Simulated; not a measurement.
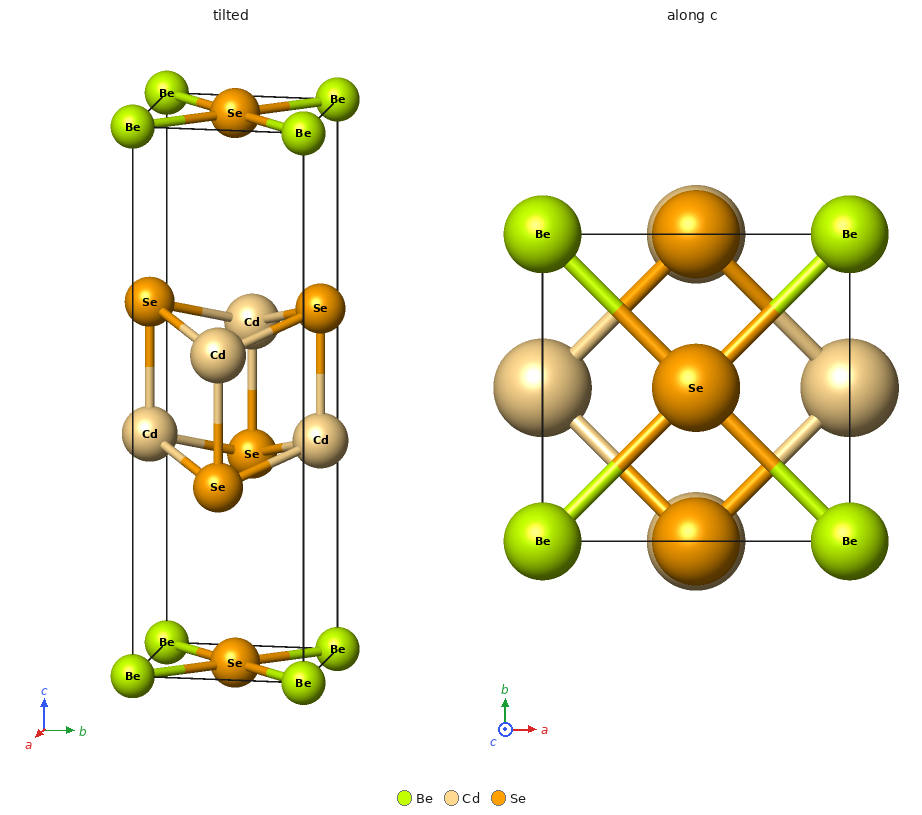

Crystal structure, ball-and-stick style, seen slightly off an axis and along the c axis. Lines trace the edges of the conventional unit cell. Cell: a = 3.70 Å, b = 3.70 Å, c = 11.93 Å, α = 90.00°, β = 90.00°, γ = 90.00°.

Origin of the cell: a structure type filled with these elements by a generator (whether the compound takes this form wasn't checked). Earlier steps of the study may have refined or changed the cell and positions. It went into a calculation with the program.

In words:

Formula: BeCd$_{2}$Se$_{3}$. The space group is P-4m2 (No. 115); the lattice is primitive tetragonal. Cell content: 1 Be, 2 Cd, 3 Se, that is 1 formula unit. Each Be atom has four Se in a square planar arrangement at about 2.6 Å around it. The Cd atoms are each bonded to five Se at about 2.7 to 2.9 Å. Se takes two kinds of site: 2g with five Cd at about 2.7 to 2.9 Å; 1b with four Be in a square planar arrangement at about 2.6 Å. The bonds build BeSe and CdSe layers parallel to (001).

Electronic-structure method: unnamed code, DFT PBE, scalar-relativistic, plane waves, PAW. Parameters: an energy cutoff of 420 eV, a 10×10×4 k-point grid, Gaussian smearing of 0.1 eV, no spin polarisation.

How large a gap does the method give, if there is one?

A metal: bands cross the Fermi level.

What are the atomic charges by Bader's partition?

Be +1.36 e; Cd +0.72 e; Se -1.40 to -0.70 e.

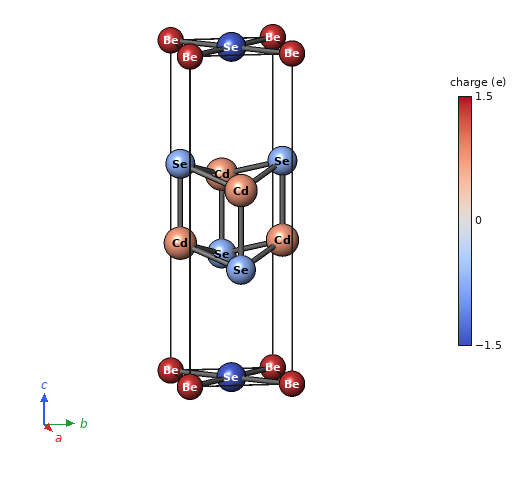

The atoms coloured by those charges. The run's cell of 6 atoms is drawn.

Is this an equilibrium geometry for the method given?

Yes. All forces vanish to within 0.01 eV/Å. The pressure is 0.0 GPa, close to zero.

The PBE single point behind this (6 atoms in its input) took 1.8 min on one thread of Intel Xeon 6975P-C (Granite Rapids), with a peak memory of 1 GiB. Launch command: `dft run input.yaml --threads 1 --pin off --max-ram 2560MiB --backend cpu --events-out ev --progress --plain --runs-dir out`. The host was shared, so the time is rough. The program was a development build.
